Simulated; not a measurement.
**C2H4B2: inputs that go wrong**

Aim: try 3 inputs for C2H4B2 as typed, read how each ends, and find what has to change.

Program: an electronic-structure code, Gaussian basis. Level of theory: the settings change from run to run. These are calculated values, not measurements.

### 1 The geometry

The geometry comes from an earlier relaxation with PBE0-D4 in a triple-zeta def2 set; it is a stationary point, not always the lowest conformer.

SMILES `BC1=CB1`, 8 atoms, charge 0, spin multiplicity 1.

Atoms are counted from 1 here; the program's logs count them from 0.

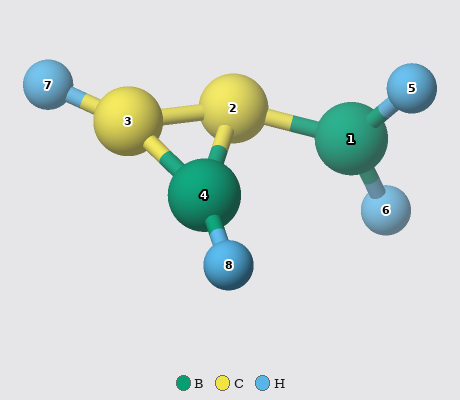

The geometry (boron teal, carbon yellow, hydrogen blue); atoms are numbered from 1 in the order of the file.

As a file:

```xyz
8
C2H4B2
B    -0.4748    1.1830   -0.2078
C     0.3780    0.2772    0.5498
C     0.8807   -0.9418    0.7614
B    -0.0240   -0.9176   -0.3641
H    -0.0113    1.7813   -1.1326
H    -1.6065    1.3439    0.1403
H     1.5640   -1.3908    1.4635
H    -0.6138   -1.3923   -1.2663
```

### 2 Attempt 1

in.yaml

```yaml
crystal:
  periodic: [false, false, false]
  atoms:
    - {symbol: B, position_ang: [-0.284854, 0.709779, -0.124707]}
    - {symbol: C, position_ang: [0.264613, 0.194026, 0.384880]}
    - {symbol: C, position_ang: [0.616476, -0.659237, 0.456844]}
    - {symbol: B, position_ang: [-0.016830, -0.642354, -0.218478]}
    - {symbol: H, position_ang: [-0.006797, 1.068796, -0.679580]}
    - {symbol: H, position_ang: [-1.124578, 0.806325, 0.084203]}
    - {symbol: H, position_ang: [0.938378, -0.973546, 1.024443]}
    - {symbol: H, position_ang: [-0.368277, -0.835352, -0.886378]}
basis:
  gaussian: {orbitals: aug-cc-pVDZ}
magnetization: {spin_polarized: true, initial_magnetization: 2}
hamiltonian: {xc: {name: B2GP-PLYP}}
accuracy: high
scf: {lower_state_search: off}
```

The run is started by

```bash
dft run in.yaml --threads 2 --pin off --events-out ev --progress --plain --max-ram 4352MiB
```

Output:

```text
Functional definition: B2GP-PLYP
  name "B2GP-PLYP"
  cite "Karton, Tarnopolsky, Lamère, Schatz & Martin, J. Phys. Chem. A 112, 12868 (2008) doi:10.1021/jp801805p"
  cite "Becke, Phys. Rev. A 38, 3098 (1988) doi:10.1103/PhysRevA.38.3098"
  cite "Lee, Yang & Parr, Phys. Rev. B 37, 785 (1988) doi:10.1103/PhysRevB.37.785"
  parameter a = 0.65
  parameter c = 0.36
  exchange = (1 - a)*b88_x + a*exact_x
  correlation = (1 - c)*lyp_c + c*(mp2_os + mp2_ss)
these checks for a lower state are left out or cut short: stability, starts, cluster_reference, orbital_swaps, neighbouring_geometries, increment
2162 factors; integrals over basis functions are off by at most 2.8e-9 eV
mean field evaluation 1: about -3383.6342 eV, gradient 7.1e1 eV
mean field evaluation 2: about -3383.6423 eV, gradient 7.1e1 eV
mean field evaluation 4: about -3404.7870 eV, gradient 7.4e0 eV
mean field evaluation 8: about -3405.3654 eV, gradient 5.6e-1 eV
mean field evaluation 16: about -3405.4204 eV, gradient 3.7e-2 eV
mean field evaluation 32: about -3405.4205 eV, gradient 2.1e-6 eV
mean field -3405.42052081 eV, -125.1468958627 hartree, gradient 6.7e-8 eV, S^2 2.009393; 0 other end points of the search recorded, 0 dependent functions left out
4 core orbitals not correlated: weight in the atoms' cores, before any rotation towards them, 0.999 or more for the frozen orbitals, at most 0.001 for the correlated occupied ones
reference -3405.42053480 eV, -125.1468963770 hartree; 10, 8 occupied and 114, 116 virtual orbitals, 2162 factors
second order -12.13512630 eV of doubles, -0.00000000 eV of singles
Total energy: -3409.78918027 eV, -125.3074411368 hartree
Checks for a lower state left out: stability, starts, cluster_reference, orbital_swaps, neighbouring_geometries, increment
```

It took 7.5 s on 2 threads of AMD EPYC 7B13, shared host; peak memory 0.39 GiB.

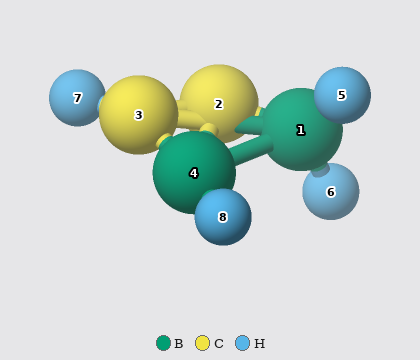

The geometry of this input.

**Diagnosis.** It ended without an error, which proves nothing about the input. The geometry is squeezed well below its size. The shortest distance is 0.72 Å (B1–H5), against 1.08 Å in the relaxed molecule. It also asks for charge 0 and multiplicity 3, another species or state than the molecule above. Its energy is no property of the relaxed molecule. Fix: use the relaxed coordinates, and set charge and spin to those of the species named.

### 3 Attempt 2

in.yaml

```yaml
crystal:
  periodic: [false, false, false]
  atoms:
    - {symbol: B, position_ang: [-0.474757, 1.182965, -0.207844]}
    - {symbol: C, position_ang: [0.378019, 0.277180, 0.549828]}
    - {symbol: C, position_ang: [0.880681, -0.941767, 0.761406]}
    - {symbol: B, position_ang: [-0.024042, -0.917648, -0.364129]}
    - {symbol: H, position_ang: [-1.306541, 1.393876, 0.190338]}
    - {symbol: H, position_ang: [-1.606541, 1.343876, 0.140338]}
    - {symbol: H, position_ang: [1.563964, -1.390780, 1.463489]}
    - {symbol: H, position_ang: [-0.613796, -1.392253, -1.266254]}
basis:
  gaussian: {orbitals: "6-31G*", nuclear_model: gaussian}
hamiltonian: {xc: {name: HF}}
output: {forces: true}
```

Launched as before.

Output:

```text
Functional definition: HF
  name "HF"
  cite "Fock, Z. Phys. 61, 126 (1930) doi:10.1007/BF01340294"
  parent pbe
  exchange = exact_x
  correlation = 0
696 factors; integrals over basis functions are off by at most 8.0e-4 eV
mean field evaluation 1: about -3442.2257 eV, gradient 2.7e1 eV
mean field evaluation 2: about -3442.2347 eV, gradient 2.7e1 eV
mean field evaluation 4: about -3444.8722 eV, gradient 4.7e0 eV
mean field evaluation 8: about -3444.9560 eV, gradient 1.8e-1 eV
mean field evaluation 16: about -3435.2160 eV, gradient 8.9e0 eV
mean field -3444.95639506 eV, -126.5998124431 hartree, gradient 1.4e-5 eV, S^2 0.000000; 0 other end points of the search recorded, 0 dependent functions left out
the calculation of the forces begins
reference -3444.95639506 eV, -126.5998124431 hartree; 13, 13 occupied and 55, 55 virtual orbitals, 696 factors
Total energy: -3444.95639506 eV, -126.5998124431 hartree
Atom 0 at    -0.474757     1.182965    -0.207844 Å, force    13.968841    -2.653807    -6.344127 eV/Å
Atom 1 at     0.378019     0.277180     0.549828 Å, force    -2.204514     1.428953     0.258490 eV/Å
Atom 2 at     0.880681    -0.941767     0.761406 Å, force     0.001547    -0.415109    -0.043712 eV/Å
Atom 3 at    -0.024042    -0.917648    -0.364129 Å, force    -0.048644    -0.580628    -0.010776 eV/Å
Atom 4 at    -1.306541     1.393876     0.190338 Å, force    94.543633    19.541955    23.123544 eV/Å
Atom 5 at    -1.606541     1.343876     0.140338 Å, force  -106.374453   -17.609758   -16.676834 eV/Å
Atom 6 at     1.563964    -1.390780     1.463489 Å, force     0.023033     0.274051    -0.436402 eV/Å
Atom 7 at    -0.613796    -1.392253    -1.266254 Å, force     0.090557     0.014343     0.129816 eV/Å
Dipole moment:    -0.494880    -0.323304     0.507672 e Å
```

Wall time 0.55 s (2 threads of AMD EPYC 7B13, shared host).

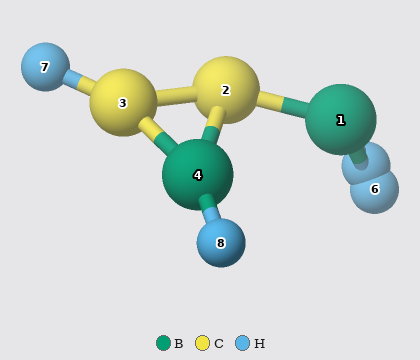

The geometry of this input.

**Diagnosis.** The run converged, but a converged run isn't a right one. One atom was put on top of another. The shortest distance is 0.31 Å (H5–H6), against 1.08 Å in the relaxed molecule. Its energy is no property of the relaxed molecule. Cure: restore the atom's position.

### 4 Attempt 3

in.yaml

```yaml
crystal:
  periodic: [true, true, true]
  atoms:
    - {symbol: B, position_ang: [-0.474757, 1.182965, -0.207844]}
    - {symbol: C, position_ang: [0.378019, 0.277180, 0.549828]}
    - {symbol: C, position_ang: [0.880681, -0.941767, 0.761406]}
    - {symbol: B, position_ang: [-0.024042, -0.917648, -0.364129]}
    - {symbol: H, position_ang: [-0.011328, 1.781327, -1.132634]}
    - {symbol: H, position_ang: [-1.606541, 1.343876, 0.140338]}
    - {symbol: H, position_ang: [1.563964, -1.390780, 1.463489]}
    - {symbol: H, position_ang: [-0.613796, -1.392253, -1.266254]}
basis:
  gaussian: {orbitals: cc-pVDZ}
hamiltonian: {xc: {name: r2SCANh}}
accuracy: high
output: {forces: true}
```

The command is unchanged.

Output:

```text
Error: YAML parse error: error: line 2 column 3: crystal: missing field `lattice` (a structure is typed as `lattice` and `atoms`, a molecule's as `atoms` in Å alone, or read from a run's directory, `checkpoint`)
 --> <input>:2:3
  |
1 | crystal:
2 |   periodic: [true, true, true]
  |   ^ crystal: missing field `lattice` (a structure is typed as `lattice` and `atoms`, a molecule's as `atoms` in Å alone, or read from a run's directory, `checkpoint`)
3 |   atoms:
4 |     - {symbol: B, position_ang: [-0.474757, 1.182965, -0.207844]}
  |
```

Run time: 0.05 s. Hardware: 2 threads of AMD EPYC 7B13, shared host.

What is wrong: Refused before any calculation. The molecule is marked periodic without a cell. To mend it, set periodic to false, or give a lattice.

### 5 How the tries ended

```csv
attempt,level,ended,cause,time
1,B2GP-PLYP/aug-cc-pVDZ,converged,the geometry is squeezed well below its size,7.5 s
2,HF/6-31G*,converged,one atom was put on top of another,0.55 s
3,r2SCANh/cc-pVDZ,refused,the molecule is marked periodic without a cell,0.05 s
```

**Reading.** 2 converged, 1 refused. A refusal costs next to no computing time. The dangerous case is the input that converges on a wrong geometry, charge, spin, basis or grid: often only a look at the input shows it.
